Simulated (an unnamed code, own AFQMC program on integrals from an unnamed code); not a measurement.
**WSiH₂+ (sextet): quantum Monte Carlo beside coupled cluster at distance W1–Si2 = 4.461 Å, def2-SVP**

How near does AFQMC come to the top of the ladder for WSiH₂+ (sextet)?

Computed with the unnamed code, Gaussian basis, and an in-house AFQMC program on its integrals; all values are calculated. Level: def2-SVP, frozen cores.

To be run: PBE (unrestricted); r2SCAN (unrestricted); CCSD(T) on UHF; PBE0 (unrestricted); B3LYP (unrestricted); wB97M-V (unrestricted); CCSDT(Q) on UHF; B2PLYP (unrestricted); Phaseless AFQMC, CISD trial on UHF; CCSD(T) on ROHF; CCSDT(Q) on ROHF; Phaseless AFQMC, CISD trial on ROHF.

1 further run of the same task is left out (it didn't finish).

## 1. The system

The geometry derives from a PBE0/def2-TZVP stationary point (not a proven minimum). One bond is set to the value named and the two fragments are kept rigid. No spin-orbit coupling is included. Elements past krypton take def2 core potentials.

4 atoms, charge 1, spin multiplicity 6.

Atoms are counted from 1 here; the program's logs count them from 0.

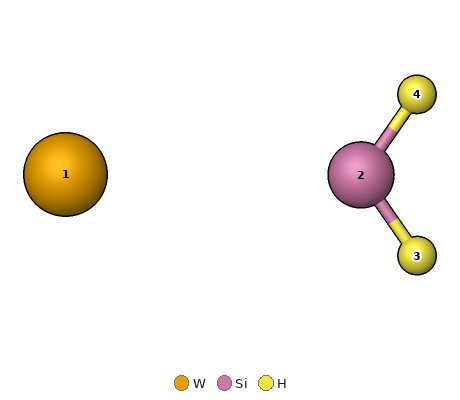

The structure; tungsten amber, silicon pink, hydrogen yellow; atoms are numbered from 1 in the order of the file.

## 2. PBE (unrestricted)

Input file in.yaml:

```yaml
crystal:
  periodic: [false, false, false]
  atoms:
    - {symbol: W, position_ang: [0.000000, 0.000000, 3.768251]}
    - {symbol: Si, position_ang: [0.000000, 0.000000, -0.692749]}
    - {symbol: H, position_ang: [0.000000, -1.220253, -1.537750]}
    - {symbol: H, position_ang: [0.000000, 1.220253, -1.537750]}
basis:
  gaussian: {orbitals: def2-SVP}
total_charge: 1
magnetization: {spin_polarized: true, initial_magnetization: 5}
hamiltonian: {xc: {name: PBE}}
output: {orbitals: {seedname: orbitals}}
```

Launch:

```bash
> dft run in.yaml --threads 1 --pin off --events-out ev --progress --plain --max-ram 5632MiB --backend cpu
```

Output:

```text
Functional definition: PBE
  name "PBE"
  cite "Perdew, Burke & Ernzerhof, Phys. Rev. Lett. 77, 3865 (1996) doi:10.1103/PhysRevLett.77.3865"
  parent pbe
  parameter kappa = 0.804
  parameter beta = 0.06672455060314922
  exchange = pbe_x(kappa = kappa, mu = beta*pi^2/3)
  correlation = pbe_c(beta = beta)
619 factors; their error is unknown
mean field evaluation 1: about -9712.1142 eV, gradient 1.9e1 eV
mean field evaluation 2: about -9698.5242 eV, gradient 3.7e1 eV
mean field evaluation 4: about -9715.7613 eV, gradient 5.3e0 eV
mean field evaluation 8: about -9715.9984 eV, gradient 2.8e0 eV
mean field evaluation 16: about -9716.1080 eV, gradient 1.5e-2 eV
mean field evaluation 32: about -9716.0566 eV, gradient 1.2e-6 eV
mean field evaluation 64: about -9716.0563 eV, gradient 1.7e-2 eV
mean field evaluation 96: about -9716.0377 eV, gradient 1.8e-1 eV
mean field evaluation 128: about -9711.9716 eV, gradient 1.1e1 eV
mean field evaluation 160: about -9715.7282 eV, gradient 4.3e0 eV
mean field evaluation 192: about -9715.0672 eV, gradient 3.7e0 eV
mean field -9716.05655205 eV, -357.0584925082 hartree, gradient 1.4e-6 eV, S^2 9.029694; 11 other end points of the search recorded, 0 dependent functions left out
reference -9716.05659769 eV, -357.0584941853 hartree; 17, 12 occupied and 43, 48 virtual orbitals, 619 factors
Total energy: -9716.05659769 eV, -357.0584941853 hartree
```

Run time: 15 s. Hardware: 1 thread of AMD EPYC 7R13 (Zen 3), shared host; peak memory 1.7 GiB.

From the report: ⟨S²⟩ of the determinant 9.030 (pure sextet: 8.75).

## 3. r2SCAN (unrestricted)

Edit in.yaml of step 2 so:

```diff
@@ -11,3 +11,2 @@
 magnetization: {spin_polarized: true, initial_magnetization: 5}
-hamiltonian: {xc: {name: PBE}}
-output: {orbitals: {seedname: orbitals}}
+hamiltonian: {xc: {name: r2SCAN}}
```

Same command.

Output (excerpt; [...] marks lines left out):

```text
Functional definition: r2SCAN
  name "r2SCAN"
  cite "Furness, Kaplan, Ning, Perdew & Sun, J. Phys. Chem. Lett. 11, 8208 (2020) doi:10.1021/acs.jpclett.0c02405"
  cite "Furness, Kaplan, Ning, Perdew & Sun, J. Phys. Chem. Lett. 11, 9248 (2020) doi:10.1021/acs.jpclett.0c03077"
  parent r2scan
[...]
619 factors; their error is unknown
[...]
mean field -9719.76349564 eV, -357.1947201726 hartree, gradient 8.2e-6 eV, S^2 9.042215; 9 other end points of the search recorded, 0 dependent functions left out
reference -9719.76351479 eV, -357.1947208762 hartree; 17, 12 occupied and 43, 48 virtual orbitals, 619 factors
Total energy: -9719.76351479 eV, -357.1947208762 hartree
```

Run time: 29 s. Hardware: 1 thread of AMD EPYC 7R13 (Zen 3), shared host; peak memory 1.7 GiB.

From the report: ⟨S²⟩ of the determinant 9.042 (pure sextet: 8.75).

## 4. CCSD(T) on UHF

Edit in.yaml of step 3 so:

```diff
@@ -11,2 +11,2 @@
 magnetization: {spin_polarized: true, initial_magnetization: 5}
-hamiltonian: {xc: {name: r2SCAN}}
+correlation: {method: ccsd_t, electrons: outside_noble_gas, hamiltonian_folder: ham}
```

Launch:

```bash
> dft run in.yaml --threads 1 --pin off --events-out ev --progress --plain --max-ram 16896MiB --backend cuda --devices 0, --max-vram 18GiB
```

Output (excerpt; [...] marks lines left out):

```text
Functional definition: HF
  name "HF"
  cite "Fock, Z. Phys. 61, 126 (1930) doi:10.1007/BF01340294"
  parent pbe
[...]
589 factors; integrals over basis functions are off by at most 7.9e-4 eV
[...]
mean field -9688.26333071 eV, -356.0371104628 hartree, gradient 1.2e-6 eV, S^2 9.054964; 35 other end points of the search recorded, 0 dependent functions left out
determinant -9688.26333071 eV, -356.0371104628 hartree, with singles and doubles -9692.31390233 eV, -356.1859662243 hartree
determinant -9688.18647027 eV, -356.0342858938 hartree, with singles and doubles -9692.20837495 eV, -356.1820881646 hartree
determinant -9688.14658493 eV, -356.0328201345 hartree, with singles and doubles -9692.16022036 eV, -356.1803185163 hartree
determinant -9688.12121649 eV, -356.0318878616 hartree, with singles and doubles -9692.24399294 eV, -356.1833971017 hartree
[...]
determinant -9688.11885789 eV, -356.0318011848 hartree, with singles and doubles -9692.24187035 eV, -356.1833190977 hartree
determinant -9688.06800685 eV, -356.0299324434 hartree, with singles and doubles -9692.19270845 eV, -356.1815124315 hartree
determinant -9687.71557868 eV, -356.0169809471 hartree, with singles and doubles -9691.85745581 eV, -356.1691921240 hartree
determinant -9688.21611963 eV, -356.0353754877 hartree, with singles and doubles -9692.36179545 eV, -356.1877262639 hartree
9 core orbitals not correlated: weight in the atoms' cores, before any rotation towards them, 1.000 or more for the frozen orbitals, at most 0.000 for the correlated occupied ones
reference -9688.26333071 eV, -356.0371104628 hartree; 8, 3 occupied and 43, 48 virtual orbitals, 589 factors
second order -3.10050442 eV of doubles, -0.00000000 eV of singles
cycle   1  -4.09646305 eV  change    4.5e-6 eV  update   5.9e-6
cycle   2  -4.09646003 eV  change    3.0e-6 eV  update   5.3e-6
perturbative correction -0.07734022 eV, -0.0028422008 hartree
Total energy: -9692.43713097 eV, -356.1904947932 hartree
```

It took 47 s on 1 × NVIDIA H100 80GB HBM3 with 1 thread of AMD EPYC 7R13 (Zen 3), shared host; peak host memory 1.7 GiB.

From the report: ⟨S²⟩ of the determinant 9.055 (pure sextet: 8.75); correlation -4.1738 eV; T1 0.079; largest double amplitude 0.08.

This run also writes the integrals to the folder ham.

## 5. PBE0 (unrestricted)

Edit in.yaml of step 4 so:

```diff
@@ -11,2 +11,3 @@
 magnetization: {spin_polarized: true, initial_magnetization: 5}
-correlation: {method: ccsd_t, electrons: outside_noble_gas, hamiltonian_folder: ham}
+hamiltonian: {xc: {name: PBE0}}
+output: {orbitals: {seedname: orbitals}}
```

Launch:

```bash
> dft run in.yaml --threads 1 --pin off --events-out ev --progress --plain --max-ram 5632MiB --backend cpu
```

Output (excerpt; [...] marks lines left out):

```text
Functional definition: PBE0
  name "PBE0"
  cite "Adamo & Barone, J. Chem. Phys. 110, 6158 (1999) doi:10.1063/1.478522"
  cite "Perdew, Burke & Ernzerhof, Phys. Rev. Lett. 77, 3865 (1996) doi:10.1103/PhysRevLett.77.3865"
  parent pbe
[...]
589 factors; integrals over basis functions are off by at most 7.9e-4 eV
[...]
mean field -9715.68613353 eV, -357.0448798785 hartree, gradient 5.4e-6 eV, S^2 8.967061; 9 other end points of the search recorded, 0 dependent functions left out
reference -9715.68616796 eV, -357.0448811440 hartree; 17, 12 occupied and 43, 48 virtual orbitals, 589 factors
Total energy: -9715.68616796 eV, -357.0448811440 hartree
```

Run time: 11 s. Hardware: 1 thread of AMD EPYC 7R13 (Zen 3), shared host; peak memory 1.7 GiB.

From the report: ⟨S²⟩ of the determinant 8.967 (pure sextet: 8.75).

## 6. B3LYP (unrestricted)

Edit in.yaml of step 5 so:

```diff
@@ -11,3 +11,2 @@
 magnetization: {spin_polarized: true, initial_magnetization: 5}
-hamiltonian: {xc: {name: PBE0}}
-output: {orbitals: {seedname: orbitals}}
+hamiltonian: {xc: {name: B3LYP}}
```

Launched as before.

Output (excerpt; [...] marks lines left out):

```text
Functional definition: B3LYP
  name "B3LYP"
  cite "Stephens, Devlin, Chabalowski & Frisch, J. Phys. Chem. 98, 11623 (1994) doi:10.1021/j100096a001"
  cite "Becke, Phys. Rev. A 38, 3098 (1988) doi:10.1103/PhysRevA.38.3098"
  cite "Lee, Yang & Parr, Phys. Rev. B 37, 785 (1988) doi:10.1103/PhysRevB.37.785"
  cite "Vosko, Wilk & Nusair, Can. J. Phys. 58, 1200 (1980) doi:10.1139/p80-159"
[...]
589 factors; integrals over basis functions are off by at most 7.9e-4 eV
[...]
mean field -9720.43374212 eV, -357.2193512763 hartree, gradient 2.7e-6 eV, S^2 8.914787; 12 other end points of the search recorded, 0 dependent functions left out
reference -9720.43398313 eV, -357.2193601331 hartree; 17, 12 occupied and 43, 48 virtual orbitals, 589 factors
Total energy: -9720.43398313 eV, -357.2193601331 hartree
```

Wall time 18 s (1 thread of AMD EPYC 7R13 (Zen 3), shared host); peak memory 1.7 GiB.

From the report: ⟨S²⟩ of the determinant 8.915 (pure sextet: 8.75).

## 7. wB97M-V (unrestricted)

Edit in.yaml of step 6 so:

```diff
@@ -11,2 +11,3 @@
 magnetization: {spin_polarized: true, initial_magnetization: 5}
-hamiltonian: {xc: {name: B3LYP}}
+hamiltonian: {xc: {name: wB97M-V}}
+output: {orbitals: {seedname: orbitals}}
```

Launched as before.

Output (excerpt; [...] marks lines left out):

```text
Functional definition: wB97M-V
  name "wB97M-V"
  cite "Mardirossian & Head-Gordon, J. Chem. Phys. 144, 214110 (2016) doi:10.1063/1.4952647"
  cite "Becke, J. Chem. Phys. 107, 8554 (1997) doi:10.1063/1.475007"
  cite "Vydrov & Van Voorhis, J. Chem. Phys. 133, 244103 (2010) doi:10.1063/1.3521275"
  # Of w^i u^j: cxij and so on, Table III.
[...]
  gx(w, u) = 1 - cx + cx01*u + cx10*w
  gss(w, u) = css00 + css04*u^4 + css10*w + css20*w^2 + css43*w^4*u^3
  gos(w, u) = cos00 + cos10*w + (cos20 + cos21*u)*w^2 + (cos60 + cos61*u)*w^6
[...]
      + integral(e_c_pw_mod_opposite_spin*gos(b97_w_opposite, b97_u_opposite)) + vv10(b, c)
589 factors; integrals over basis functions are off by at most 7.9e-4 eV
189 factors; integrals over basis functions are off by at most 7.6e-4 eV
[...]
mean field -9715.89258966 eV, -357.0524670014 hartree, gradient 9.1e-6 eV, S^2 8.769296; 5 other end points of the search recorded, 0 dependent functions left out
reference -9715.89263763 eV, -357.0524687642 hartree; 17, 12 occupied and 43, 48 virtual orbitals, 589 factors
Total energy: -9715.89263763 eV, -357.0524687642 hartree
```

Run time: 39 s. Hardware: 1 thread of AMD EPYC 7R13 (Zen 3), shared host; peak memory 1.7 GiB.

From the report: ⟨S²⟩ of the determinant 8.769 (pure sextet: 8.75).

## 8. CCSDT(Q) on UHF

Edit in.yaml of step 7 so:

```diff
@@ -11,3 +11,2 @@
 magnetization: {spin_polarized: true, initial_magnetization: 5}
-hamiltonian: {xc: {name: wB97M-V}}
-output: {orbitals: {seedname: orbitals}}
+correlation: {method: ccsdt_q, electrons: outside_noble_gas}
```

Launch:

```bash
> dft run in.yaml --threads 1 --pin off --events-out ev --progress --plain --max-ram 16896MiB --backend cuda --devices 0, --max-vram 18GiB
```

Output (excerpt; [...] marks lines left out):

```text
Functional definition: HF
  name "HF"
  cite "Fock, Z. Phys. 61, 126 (1930) doi:10.1007/BF01340294"
  parent pbe
[...]
1001 factors; integrals over basis functions are off by at most 5.5e-7 eV
[...]
mean field -9688.26335809 eV, -356.0371114692 hartree, gradient 4.1e-6 eV, S^2 9.054966; 37 other end points of the search recorded, 0 dependent functions left out
determinant -9688.26335809 eV, -356.0371114692 hartree, with singles and doubles -9692.31389962 eV, -356.1859661246 hartree
determinant -9688.18649897 eV, -356.0342869486 hartree, with singles and doubles -9692.20837710 eV, -356.1820882435 hartree
determinant -9688.14661718 eV, -356.0328213196 hartree, with singles and doubles -9692.16022197 eV, -356.1803185751 hartree
determinant -9688.12124549 eV, -356.0318889273 hartree, with singles and doubles -9692.24399418 eV, -356.1833971472 hartree
[...]
determinant -9688.06803822 eV, -356.0299335963 hartree, with singles and doubles -9692.19271189 eV, -356.1815125576 hartree
determinant -9687.71561501 eV, -356.0169822822 hartree, with singles and doubles -9691.85745398 eV, -356.1691920569 hartree
determinant -9688.21614604 eV, -356.0353764583 hartree, with singles and doubles -9692.36179414 eV, -356.1877262160 hartree
9 core orbitals not correlated: weight in the atoms' cores, before any rotation towards them, 1.000 or more for the frozen orbitals, at most 0.000 for the correlated occupied ones
reference -9688.26335809 eV, -356.0371114692 hartree; 8, 3 occupied and 43, 48 virtual orbitals, 1001 factors
second order -3.10049649 eV of doubles, -0.00000000 eV of singles
cycle   1  -3.70497310 eV  change   -6.0e-1 eV  update   7.1e-2
[...]
cycle   8  -4.20072161 eV  change    1.0e-6 eV  update   1.3e-6
perturbative correction -0.00407951 eV, -0.0001499192 hartree
Total energy: -9692.46815921 eV, -356.1916350602 hartree
```

Run time: 74 s. Hardware: 1 × NVIDIA H100 80GB HBM3 with 1 thread of AMD EPYC 7R13 (Zen 3), shared host; peak host memory 1.7 GiB.

From the report: ⟨S²⟩ of the determinant 9.055 (pure sextet: 8.75); correlation -4.2048 eV; T1 0.086; largest double amplitude 0.09.

## 9. B2PLYP (unrestricted)

Edit in.yaml of step 8 so:

```diff
@@ -11,2 +11,3 @@
 magnetization: {spin_polarized: true, initial_magnetization: 5}
-correlation: {method: ccsdt_q, electrons: outside_noble_gas}
+hamiltonian: {xc: {name: B2PLYP}}
+correlation: {electrons: outside_noble_gas}
```

Launch:

```bash
> dft run in.yaml --threads 1 --pin off --events-out ev --progress --plain --max-ram 5632MiB --backend cpu
```

Output (excerpt; [...] marks lines left out):

```text
Functional definition: B2PLYP
  name "B2PLYP"
  cite "Grimme, J. Chem. Phys. 124, 034108 (2006) doi:10.1063/1.2148954"
  cite "Becke, Phys. Rev. A 38, 3098 (1988) doi:10.1103/PhysRevA.38.3098"
  cite "Lee, Yang & Parr, Phys. Rev. B 37, 785 (1988) doi:10.1103/PhysRevB.37.785"
[...]
589 factors; integrals over basis functions are off by at most 7.9e-4 eV
[...]
mean field -9708.95121618 eV, -356.7973762310 hartree, gradient 1.7e-6 eV, S^2 8.755587; 9 other end points of the search recorded, 0 dependent functions left out
9 core orbitals not correlated: weight in the atoms' cores, before any rotation towards them, 1.000 or more for the frozen orbitals, at most 0.000 for the correlated occupied ones
reference -9708.95136874 eV, -356.7973818375 hartree; 8, 3 occupied and 43, 48 virtual orbitals, 589 factors
second order -4.23509046 eV of doubles, -0.00000000 eV of singles
Total energy: -9710.09484316 eV, -356.8394037475 hartree
```

It took 14 s on 1 thread of AMD EPYC 7R13 (Zen 3), shared host; peak memory 1.7 GiB.

From the report: ⟨S²⟩ of the determinant 8.756 (pure sextet: 8.75).

## 10. Phaseless AFQMC, CISD trial on UHF

It reads the integrals that the CCSD(T) run on this determinant wrote.

Launch:

```bash
> afqmc ham --method phaseless --trial cisd --walkers 4000 --populations 20 --least-time 60 --time-step 0.005 --steps-per-block 50 --equilibration-blocks 40 --max-blocks 4000 --target-error 0.0004 --factor-cut 1e-05 --start spin_pure --seed 5439 --release-times 0.24,0.6,1.2,2,3,4.2 --release-step 0.04 --release-every 3 --taylor-order 6
```

Output:

```text
orbitals 51  electrons 8 3  factors 388 of 589
reference energy -356.03711046 Eh
CCSD correlation -0.15054178 Eh in 31 cycles, weight of the determinant in the CISD state 0.7832
energy of the start -356.173013 Eh
 block  time / (1/Eh)  mean weight  energy / Eh
     1     0.250  1.0003  -356.177787
     2     0.500  1.0000  -356.181493
     3     0.750  0.9999  -356.184092
     4     1.000  1.0002  -356.185958
     5     1.250  0.9999  -356.187082
     6     1.500  1.0000  -356.188402
     7     1.750  1.0000  -356.188729
     8     2.000  1.0000  -356.189146
     9     2.250  1.0000  -356.189340
    10     2.500  0.9999  -356.189674
    11     2.750  0.9998  -356.190246
    13     3.250  1.0000  -356.190510
    15     3.750  1.0001  -356.190807
    17     4.250  0.9997  -356.191375
    19     4.750  0.9998  -356.191144
    21     5.250  1.0000  -356.191018
    23     5.750  0.9999  -356.191211
    25     6.250  1.0001  -356.190785
    27     6.750  1.0002  -356.191083
    29     7.250  1.0000  -356.190915
    31     7.750  0.9998  -356.190834
    33     8.250  0.9998  -356.191228
    35     8.750  1.0000  -356.191171
    37     9.250  1.0000  -356.191264
    39     9.750  0.9998  -356.191442
    41    10.250  1.0000  -356.191493
    43    10.750  1.0000  -356.191404
    45    11.250  0.9998  -356.190734
    47    11.750  1.0001  -356.190989
    49    12.250  1.0000  -356.191341
    51    12.750  1.0002  -356.190968
    53    13.250  1.0002  -356.191179
    55    13.750  1.0000  -356.190902
    57    14.250  1.0002  -356.191661
    59    14.750  0.9996  -356.191270
    61    15.250  0.9999  -356.191714
    63    15.750  0.9999  -356.191668
    65    16.250  1.0004  -356.191321
    67    16.750  0.9999  -356.191522
    69    17.250  0.9996  -356.191940
    71    17.750  0.9999  -356.191824
    73    18.250  0.9998  -356.190857
    75    18.750  0.9996  -356.190685
    77    19.250  1.0002  -356.191044
    79    19.750  1.0000  -356.191344
    81    20.250  1.0002  -356.191391
    83    20.750  1.0001  -356.191571
    85    21.250  1.0003  -356.191193
    87    21.750  0.9993  -356.191446
    89    22.250  1.0005  -356.191051
error from the spread of 20 populations
released: time / (1/Eh)  energy / Eh  error  mean overlap
  0.24  -356.190792  0.000531  0.9985
  0.60  -356.191646  0.000255  0.9927
  1.20  -356.191584  0.000361  0.9905
  2.00  -356.191934  0.000252  0.9802
  3.00  -356.191458  0.000402  0.9820
  4.20  -356.192208  0.000362  0.9590
energy -356.191337 +/- 0.000165 Eh
```

Energy -9692.4601 ± 0.0045 eV. Caveats: constraint bias not in the error.

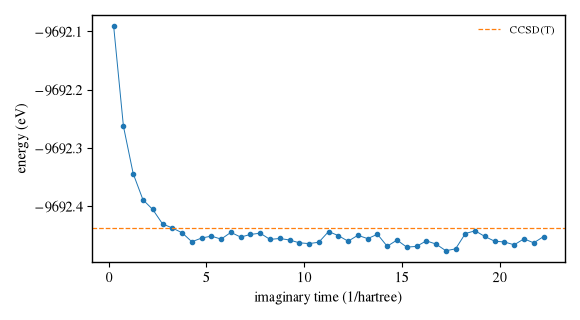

Block energies along the walk.

## 11. CCSD(T) on ROHF

Edit in.yaml of step 9 so:

```diff
@@ -10,4 +10,3 @@
 total_charge: 1
-magnetization: {spin_polarized: true, initial_magnetization: 5}
-hamiltonian: {xc: {name: B2PLYP}}
-correlation: {electrons: outside_noble_gas}
+magnetization: {spin_polarized: false, initial_magnetization: 5}
+correlation: {method: ccsd_t, electrons: outside_noble_gas, hamiltonian_folder: ham}
```

Launch:

```bash
> dft run in.yaml --threads 1 --pin off --events-out ev --progress --plain --max-ram 16896MiB --backend cuda --devices 0, --max-vram 18GiB
```

Output (excerpt; [...] marks lines left out):

```text
Functional definition: HF
  name "HF"
  cite "Fock, Z. Phys. 61, 126 (1930) doi:10.1007/BF01340294"
  parent pbe
[...]
589 factors; integrals over basis functions are off by at most 7.9e-4 eV
[...]
mean field -9688.08835026 eV, -356.0306800498 hartree, gradient 3.0e-6 eV, S^2 8.750000; 39 other end points of the search recorded, 0 dependent functions left out
[...]
determinant -9688.08835026 eV, -356.0306800498 hartree, with singles and doubles -9692.24763875 eV, -356.1835310826 hartree
determinant -9687.99743364 eV, -356.0273389257 hartree, with singles and doubles -9692.13426017 eV, -356.1793644969 hartree
determinant -9687.99507242 eV, -356.0272521524 hartree, with singles and doubles -9692.13236492 eV, -356.1792948475 hartree
determinant -9687.94465905 eV, -356.0253994955 hartree, with singles and doubles -9692.08336025 eV, -356.1774939591 hartree
[...]
determinant -9687.99743364 eV, -356.0273389257 hartree, with singles and doubles -9692.13395490 eV, -356.1793532783 hartree
determinant -9687.99507242 eV, -356.0272521524 hartree, with singles and doubles -9692.13205185 eV, -356.1792833423 hartree
determinant -9687.94465905 eV, -356.0253994955 hartree, with singles and doubles -9692.08302127 eV, -356.1774815020 hartree
determinant -9687.53488249 eV, -356.0103404846 hartree, with singles and doubles -9691.77183115 eV, -356.1660454758 hartree
9 core orbitals not correlated: weight in the atoms' cores, before any rotation towards them, 1.000 or more for the frozen orbitals, at most 0.000 for the correlated occupied ones
reference -9688.08835026 eV, -356.0306800498 hartree; 8, 3 occupied and 43, 48 virtual orbitals, 589 factors
second order -3.26488960 eV of doubles, -0.00291700 eV of singles
cycle   1  -4.16430957 eV  change   -9.5e-7 eV  update   6.5e-6
perturbative correction -0.07692504 eV, -0.0028269432 hartree
Total energy: -9692.32958488 eV, -356.1865425473 hartree
```

It took 36 s on 1 × NVIDIA H100 80GB HBM3 with 1 thread of AMD EPYC 7R13 (Zen 3), shared host; peak host memory 1.7 GiB.

From the report: correlation -4.2412 eV; T1 0.030; largest double amplitude 0.08.

This run also writes the integrals to the folder ham.

[end of part 1 of 2]
